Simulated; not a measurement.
## Angle-resolved view of trilayer T-ZrS2

Wanted: the bands by layer, the work function or ionisation potential, and valence spectra of trilayer T-ZrS2.

Program: an electronic-structure code. Level of theory: DFT, PBEsol, plane-wave PAW, default files, scalar-relativistic, in the first sound run; inputs show where later runs differ. Results are calculated unless marked as measured.

### 1. The structure

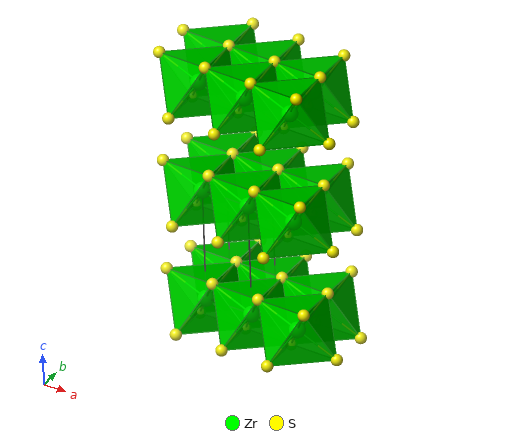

The starting structure, seen slightly off an axis (zirconium green, sulfur yellow). 2×1×2 cells are drawn. Some periodic images of atoms are drawn too.

### 2. The crystal that the slab is cut from

The crystal itself, as given and without relaxation, is the reference for what the surface changes.

Input file input.yaml:

```yaml
crystal:
  lattice:
    - [3.6299990406, 0.0, 0.0]
    - [-1.8149995203, 3.1436713848, 0.0]
    - [0.0, 0.0, 5.85]
  atoms:
    - { symbol: Zr, position: [0.0, 0.0, 0.0] }
    - { symbol: S, position: [0.6666666667, 0.3333333333, 0.7508] }
    - { symbol: S, position: [0.3333333333, 0.6666666667, 0.2492] }
kpoints:
  mp_grid: { grid: [6, 6, 4] }
scf:
  occupations: { method: fermi_dirac, width: 0.02 }
  n_extra_bands: 4
hamiltonian:
  xc: pbesol
  pseudopotentials: { kind: paw }
output:
  forces: true
  stress: true
```

Command:

```sh
$ dft run input.yaml --threads 4 --pin off --max-ram 10240MiB --backend cpu --events-out ev --progress --plain --runs-dir out
```

Numbers of over 12 decimals in the logs are rounded to 6 here.

Log:

```text
scf.n_extra_bands = 4 over 12 filled bands (N_el = 24.0): the run solves 16 bands
Engine: dft, x86_64-unknown-linux-gnu
Pseudopotentials: kind: paw
Pseudopotential: Zr, paw, valence charge 12, recommended cutoff 420 eV (normal), Zr.paw
Pseudopotential: S, paw, valence charge 6, recommended cutoff 420 eV (normal), S.paw
Functional definition: PBEsol
  exchange = pbesol_x
  correlation = pbesol_c
Crystal: 3 atoms, lattice volume = 66.757 Å³
Basis set: ecut = 420 eV, 1303 PW (Γ), exchange–correlation on 50×50×80 points (8 copies of the dense FFT grid, shifted against one another)
Bands: 16, of which v1, the nominal top of the filled ones, is band 12 counted from 1 (11 counted from 0)
Symmetry: 12 space group operations
Space group: P-3m1 (ITA 164), of the structure as read, at distance tolerance 4.1e-5 Å
k-points: 24 of 144
Non-local potential: Zr, projectors of the file, l = 0: 3, l = 1: 2, l = 2: 2, l = 3: 2
Non-local potential: S, projectors of the file, l = 0: 2, l = 1: 2, l = 2: 2
PAW form: soft (Blöchl's): semilocal exchange-correlation on the pseudo side does not see the compensation charge
PAW frozen core: Zr, regenerated for the run's functional, and the local potential with it (the file was generated under x = pbe(κ = 0.804, μ = 0.219515), c = pbe(β = 0.066725))
PAW frozen core: S, regenerated for the run's functional, and the local potential with it (the file was generated under x = pbe(κ = 0.804, μ = 0.219515), c = pbe(β = 0.066725))
PAW one-centre angular grid: Zr, 590 points (default); XC on 64 Gauss nodes
PAW one-centre angular grid: S, 110 points (default); XC on 64 Gauss nodes
Initial density: superposition of atomic densities (neutral atoms: chi_scale 0, normalization atom), corrected by the library's trained network
Initial wavefunctions: pseudopotential atomic-orbital guess
Functional: x = pbesol(κ = 0.804, μ = 0.123457), c = pbesol(β = 0.046)
SCF iter   1: F=—  HF=-5903.150435 eV  |F-HF|=—  |Δ(HF+E_count)|=         —  Δρ=5.11e-3  dr2=3.74e-2  ethr=1.77e-3  ⟨swp⟩=6.1  Hψ=2128  notcnv=0
preconditioner: auto → Resta (q_TF=auto, 2.301 Å⁻¹)  ε∞=6.4  [insulator: Δε(μ)=0.653 eV  Ē_g=7.793 eV  σ=0.020 eV  W_gap=1.00  n_scr=22 (ndim 8)  ℏωp=18.2 eV  f_vac=0.013  D(μ)=0.00/eV (n_scr^D=0)  ε∞_Penn≈6.4]
SCF iter   2: F=—  HF=-5903.143065 eV  |F-HF|=—  |Δ(HF+E_count)|=   7.37e-3  Δρ=1.68e-3  dr2=1.92e-3  ethr=1.56e-4  ⟨swp⟩=2.0  Hψ=661  notcnv=0
SCF iter   3: F=—  HF=-5903.142899 eV  |F-HF|=—  |Δ(HF+E_count)|=   1.66e-4  Δρ=8.21e-4  dr2=4.72e-4  ethr=8.01e-6  ⟨swp⟩=2.1  Hψ=558  notcnv=0
SCF iter   4: F=—  HF=-5903.142911 eV  |F-HF|=—  |Δ(HF+E_count)|=   1.24e-5  Δρ=1.26e-4  dr2=1.10e-5  ethr=1.97e-6  ⟨swp⟩=2.4  Hψ=617  notcnv=0
SCF iter   5: F=—  HF=-5903.142975 eV  |F-HF|=—  |Δ(HF+E_count)|=   6.32e-5  Δρ=2.96e-5  dr2=8.25e-7  ethr=4.58e-8  ⟨swp⟩=2.1  Hψ=562  notcnv=0
SCF iter   6: F=-5903.142976 eV  HF=-5903.142976 eV  |F-HF|=3.35e-8  |Δ(HF+E_count)|=   1.21e-6  Δρ=6.47e-6  dr2=5.38e-8  ethr=4.17e-10  ⟨swp⟩=5.0  Hψ=1467  notcnv=0
SCF 1 converged in 6 iterations: F = -5903.142976 eV  dr2 = 5.38e-8
  greatest PAW one-centre occupation: 0.996 electrons in one spin orbital (limit 2), on the Zr atom at site 0 (counted from 0), in its partial waves of l = 0
SCF converged after 6 iterations
Free energy (F): -5903.142976 eV
Harris-Foulkes:  -5903.142976 eV  (|F-HF|=3.35e-8)
Internal energy: -5903.142976 eV  (E = F + TS)
E sigma→0 (E₀):  -5903.142976 eV
Fermi energy:    7.649192 eV
--- Per-component energies (eV) ---
  E_band       = -160.446158
  E_kinetic    = 546.683331
  E_local      = -1280.485624  (includes V_loc(G=0)·N_el)
  E_nonlocal   = 136.674461
  E_hartree    = 446.671759
  E_xc         = -353.538671
  E_vxc        = -366.092014  (∫ρ·V_xc dr)
  E_paw        = -4067.725277  (= ΣΔE_a)
  E_vpaw       = -90.575271  (= ΣTr[D̂ρ^β])
  E_aug_tail   = 0.000025  (compensation charges beyond the density's cutoff)
  E_ewald      = -1331.712599
  E_core_change = 0.289619  (= ΣΔE_core)
  E_smearing   = -0.000000  (= −TS)
  E_closure    = 0.000000  (closes the sum)
  Σ components = -5903.142976   (vs F -5903.142976, Δ=0.00e0)
--- Forces (eV/Å), atoms counted from 1 ---
  atom   1  Zr     0.00000000     0.00000000     0.00000000
  atom   2  S      0.00000000     0.00000000     0.08593161
  atom   3  S      0.00000000    -0.00000000    -0.08593161
  max |Σ_I F_I| component: 9.25e-18 eV/Å
--- Stress (GPa, compression-positive) ---
       -0.234857       0.000000      -0.000000
        0.000000      -0.234857      -0.000000
       -0.000000      -0.000000      -0.438337
  P = ⅓ Tr σ = -0.3027 GPa (-3.027 kbar)
```

It took 0.66 s on 4 threads of Intel Xeon 6975P-C (Granite Rapids), shared host; peak memory 0.46 GiB; 1.6 s of CPU time.

This step gave:

```
free energy         : -5903.1430 eV
Fermi energy        : 7.649 eV
gap by band count   : 0.7285 eV
symmetry operations : 12
pressure            : -0.3027 GPa
```

The run ends at a pressure of -0.30 GPa, with forces up to 0.086 eV/Å.

### 3. Relaxation

System of this step: ZrS2. The cell holds 9 atoms: 6 S and 3 Zr. Cell: a = 3.630 Å, b = 3.630 Å, c = 29.616 Å, α = 90.0°, β = 90.0°, γ = 120.0°. It derives from ZrS2. How the cell was made: sheets cut from a layered crystal; 3 sheets. Regions: L1, 1 atom (1 S); L2, 1 atom (1 Zr); L3, 1 atom (1 S); mid, 1 atom (1 Zr); rest, 5 atoms (4 S and 1 Zr). Vacuum lies along c.

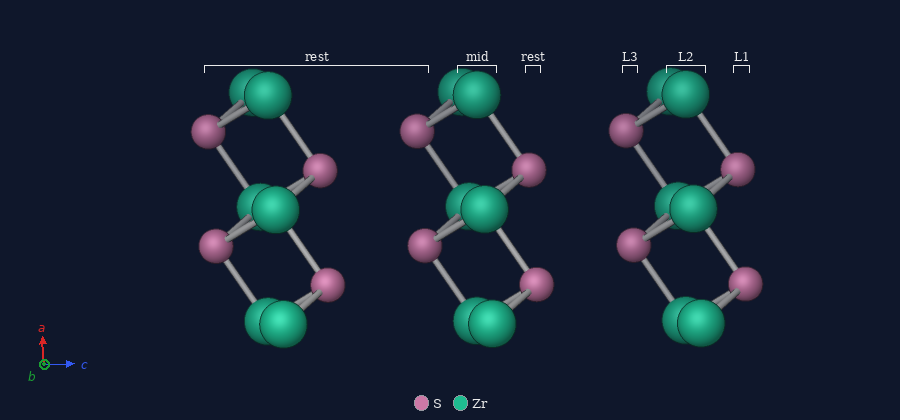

The cell of this step (sulfur pink, zirconium teal). 2×1×1 cells are drawn. Some periodic images of atoms are drawn too.

Levels and vacuum steps follow bond lengths, so the atoms are relaxed first. A dispersion term is on, which sets the spacing of the sheets.

Input file input.yaml:

```yaml
crystal:
  lattice:
    - [3.629999041, 0.0, 0.0]
    - [-1.81499952, 3.143671385, 0.0]
    - [0.0, 0.0, 29.61564]
  atoms:
    - { symbol: S, position: [0.333333333, 0.666666667, 0.746755431] }
    - { symbol: Zr, position: [0.0, 0.0, 0.697530764] }
    - { symbol: S, position: [0.666666667, 0.333333333, 0.648306098] }
    - { symbol: S, position: [0.333333333, 0.666666667, 0.549224666] }
    - { symbol: Zr, position: [0.0, 0.0, 0.5] }
    - { symbol: S, position: [0.666666667, 0.333333333, 0.450775334] }
    - { symbol: S, position: [0.333333333, 0.666666667, 0.351693902] }
    - { symbol: Zr, position: [0.0, 0.0, 0.302469236] }
    - { symbol: S, position: [0.666666667, 0.333333333, 0.253244569] }
kpoints:
  mp_grid: { grid: [6, 6, 1] }
scf:
  occupations: { method: fermi_dirac, width: 0.02 }
  n_extra_bands: 9
hamiltonian:
  xc: pbesol
  pseudopotentials: { kind: paw }
  dispersion: d3bj
output:
  forces: true
  write_potential: true
  volumetric_format: []
relax:
  f_tol: 0.03
  max_steps: 45
```

Log:

```text
[...]
Crystal: 9 atoms, lattice volume = 337.960 Å³
Basis set: ecut = 420 eV, 6507 PW (Γ), exchange–correlation on 50×50×400 points (8 copies of the dense FFT grid, shifted against one another)
Bands: 45, of which v1, the nominal top of the filled ones, is band 36 counted from 1 (35 counted from 0)
Symmetry: 12 space group operations
[...]
k-points: 7 of 36
[...]
SCF iter   1: F=—  HF=-17711.919936 eV  |F-HF|=—  |Δ(HF+E_count)|=         —  Δρ=3.93e-3  dr2=1.20e-1  ethr=1.77e-3  ⟨swp⟩=6.6  Hψ=1314  notcnv=0
[...]
SCF iter   6: F=-17711.902702 eV  HF=-17711.902702 eV  |F-HF|=3.16e-8  |Δ(HF+E_count)|=   1.35e-5  Δρ=2.29e-5  dr2=2.19e-6  ethr=3.12e-8  ⟨swp⟩=12.3  Hψ=2806  notcnv=0
SCF 1 converged in 6 iterations: F = -17711.902702 eV  dr2 = 2.19e-6
  Residual-converged pass: ⟨swp⟩=1.1  Hψ=344  notcnv=0  max |occ|·‖R‖ = 6.9e-9 eV (tolerance 1.0e-8 eV)  dr2=2.19e-6  dr2_onsite=1.11e-7  max |Δocc| = 1.1e-21
[...]
relax step   1: F+E_penalty+E_count = -17711.90270180 eV  Δ(F+E_penalty+E_count) = +0.000e0 eV  max|allowed force component| = 1.612e-1 eV/Å  Δτ_max = 0.0000 Å  (6 SCF iters, dr2 threshold 2.25e-5 eV, accepted)
[...]
iter 1 solved again at ethr=5.18e-4 eV; its pass at ethr=3.10e-3 eV (dr2=3.73e-1 eV) is discarded
[...]
SCF iter   7: F=-17711.951848 eV  HF=-17711.951848 eV  |F-HF|=6.27e-7  |Δ(HF+E_count)|=   2.73e-6  Δρ=1.04e-5  dr2=1.56e-6  ethr=2.26e-9  ⟨swp⟩=11.6  Hψ=2600  notcnv=0
SCF 2 converged in 7 iterations: F = -17711.951848 eV  dr2 = 1.56e-6
relax step   2: F+E_penalty+E_count = -17711.95184752 eV  Δ(F+E_penalty+E_count) = -4.915e-2 eV  max|allowed force component| = 1.238e-1 eV/Å  Δτ_max = 0.1944 Å  (7 SCF iters, dr2 threshold 1.62e-6 eV, accepted)
[...]
SCF iter   8: F=-17711.966417 eV  HF=-17711.966417 eV  |F-HF|=1.40e-8  |Δ(HF+E_count)|=   2.56e-7  Δρ=3.54e-6  dr2=1.11e-7  ethr=1.33e-9  ⟨swp⟩=11.1  Hψ=2397  notcnv=0
SCF 3 converged in 8 iterations: F = -17711.966417 eV  dr2 = 1.11e-7
relax step   3: F+E_penalty+E_count = -17711.96641727 eV  Δ(F+E_penalty+E_count) = -1.457e-2 eV  max|allowed force component| = 1.020e-1 eV/Å  Δτ_max = 0.1948 Å  (8 SCF iters, dr2 threshold 9.57e-7 eV, accepted)
[...]
relax step   4: F+E_penalty+E_count = -17711.96942483 eV  Δ(F+E_penalty+E_count) = -3.008e-3 eV  max|allowed force component| = 1.016e-2 eV/Å  Δτ_max = 0.0476 Å  (5 SCF iters, dr2 threshold 6.13e-6 eV, accepted)
[...]
SCF iter   5: F=-17711.969428 eV  HF=-17711.969428 eV  |F-HF|=9.50e-10  |Δ(HF+E_count)|=   2.64e-8  Δρ=1.64e-6  dr2=9.69e-9  ethr=1.39e-10  ⟨swp⟩=8.4  Hψ=2284  notcnv=0
SCF 5 converged in 5 iterations: F = -17711.969428 eV  dr2 = 9.69e-9
relax step   5: F+E_penalty+E_count = -17711.96942771 eV  Δ(F+E_penalty+E_count) = -2.873e-6 eV  max|allowed force component| = 9.267e-3 eV/Å  Δτ_max = 0.0000 Å  (5 SCF iters, accepted)
NSCF: frozen V_eff on 7 k-points
the band table was solved once a step of the walk had ended and its energy, with any forces and stress, was formed, with the checks that follow a solve (1627 applications of the Hamiltonian). They found nothing against the state; the energy, forces and stress were not computed again (output.eigenvalues in the input reference)
SCF converged after 5 iterations
Free energy (F): -17711.969428 eV
[...]
Internal energy: -17711.969428 eV  (E = F + TS)
E sigma→0 (E₀):  -17711.969428 eV
Fermi energy:    2.156369 eV
[...]
--- Forces (eV/Å), atoms counted from 1 ---
  atom   1  S      0.00000000    -0.00000000     0.00349201
  atom   2  Zr     0.00000000     0.00000000    -0.00170129
  atom   3  S     -0.00000000     0.00000000    -0.00816493
  atom   4  S      0.00000000    -0.00000000     0.00926718
  atom   5  Zr     0.00000000    -0.00000000     0.00000000
  atom   6  S     -0.00000000     0.00000000    -0.00926718
  atom   7  S      0.00000000    -0.00000000     0.00816493
  atom   8  Zr     0.00000000    -0.00000000     0.00170129
  atom   9  S     -0.00000000     0.00000000    -0.00349201
  max |Σ_I F_I| component: 1.86e-17 eV/Å
--- Band table (eV; the first three rows and the last of 7) ---
  k-point 0: bands = [... 32 lower, 1.5988, 1.6791, 1.6791, 1.7252, 3.2170, 3.2170, 3.2510, 3.2510, ... 5 higher]
  k-point 1: bands = [... 32 lower, 0.9983, 1.1090, 1.2605, 1.6652, 3.2145, 3.2594, 3.2832, 4.0073, ... 5 higher]
  k-point 2: bands = [... 32 lower, 0.6173, 0.7492, 0.7756, 1.2156, 2.8079, 2.8609, 2.8987, 4.7482, ... 5 higher]
  k-point 6: bands = [... 32 lower, -0.0765, -0.0765, 0.0131, 0.3178, 3.9339, 4.0092, 4.0654, 4.6299, ... 5 higher]
--- Relaxed structure (5 steps of the walk, 5 accepted, 0 SCFs on fresh bases) ---
  F+E_penalty+E_count = -17711.96942771 eV   max|allowed force component| = 9.267e-3 eV/Å
  atoms:
    - { symbol: S, position: [0.333333, 0.666667, 0.735497] }
    - { symbol: Zr, position: [0, 0, 0.686779] }
    - { symbol: S, position: [0.666667, 0.333333, 0.638053] }
    - { symbol: S, position: [0.333333, 0.666667, 0.548637] }
    - { symbol: Zr, position: [0, 0, 0.500000] }
    - { symbol: S, position: [0.666667, 0.333333, 0.451363] }
    - { symbol: S, position: [0.333333, 0.666667, 0.361947] }
    - { symbol: Zr, position: [0, 0, 0.313221] }
    - { symbol: S, position: [0.666667, 0.333333, 0.264503] }
```

Elapsed: 9.6 s, on 4 threads; peak memory 0.92 GiB.

Relaxation path:

```csv
step,energy less that of the first step (eV),largest force component (eV/Å)
1,0.0000,0.1612
2,-0.0491,0.1238
3,-0.0637,0.1020
4,-0.0667,0.0102
5,-0.0667,0.0093
```

Forces are held to the 12 operations that the run works with; a distortion that breaks them can't arise in this run.

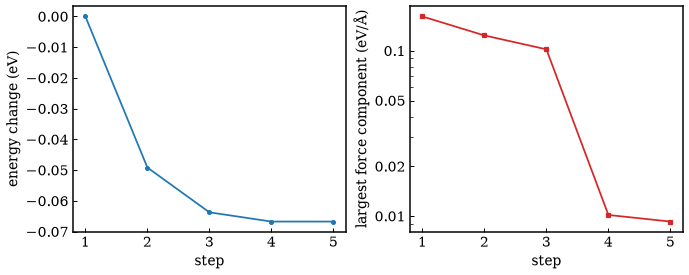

Energy and largest force along the relaxation.

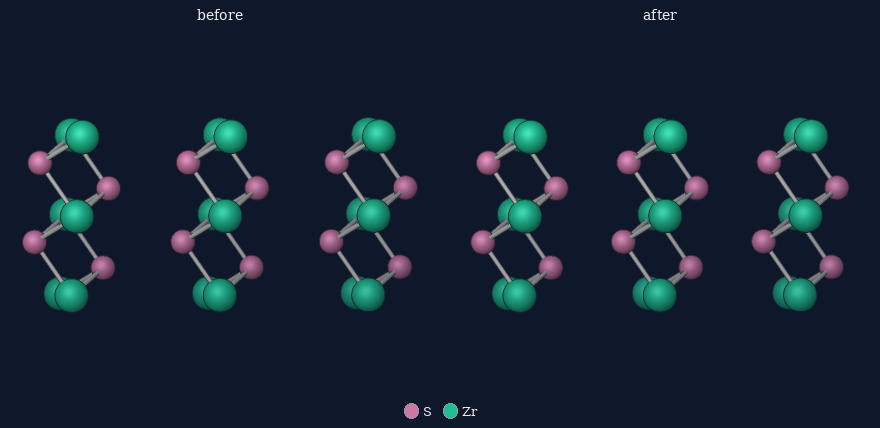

Before and after, at one scale.

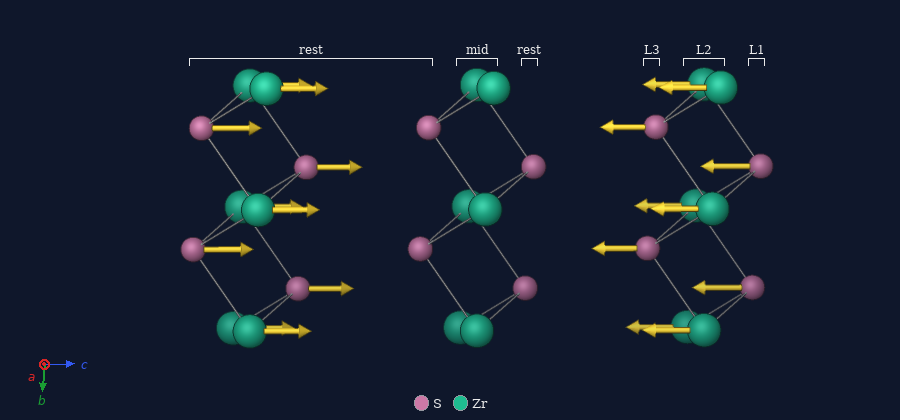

Displacements in the relaxation, exaggerated; the longest in the cell stands for 0.33 Å. 1×2×1 cells are drawn. Some periodic images of atoms are drawn too.

The atoms that moved most (Å):

```csv
atom,dx,dy,dz,length
S1,0.000,0.000,-0.333,0.333
S9,0.000,0.000,0.333,0.333
Zr2,0.000,0.000,-0.318,0.318
Zr8,0.000,0.000,0.318,0.318
S3,0.000,0.000,-0.304,0.304
S7,0.000,0.000,0.304,0.304
S6,0.000,0.000,0.017,0.017
S4,0.000,0.000,-0.017,0.017
```

A gap read on the k-mesh alone can miss the band edges.

This step gave:

```yaml
free_energy: -17711.9694 eV
fermi_energy: 2.156 eV
gap_on_the_k_mesh: 0.8765 eV
ionisation_potential_upper_face: 6.297 eV
upper_vacuum_level_less_the_lowest_empty_level_kohn_sham_affinity: 5.420 eV
ionisation_potential_lower_face: 6.297 eV
```

The relaxation ends 7.4 meV an atom lower, with a largest force component of 0.0093 eV/Å.

(Continued in part 2 of 3.)

[Logs are printed without paths, hosts, clocks, repeated set-up lines and the standing remarks that a program may print on its own settings, such as how far it seeks lower states.]

[Hosts, paths, dates, database ids (printed as entryN), source tags and the programs' standing remarks are cut or masked in the printed files.]

[Maps of the electrostatic potential energy from the program leave out the sawtooth potential of an applied field or a dipole correction, so their vacuum need not be flat; work functions include it.]
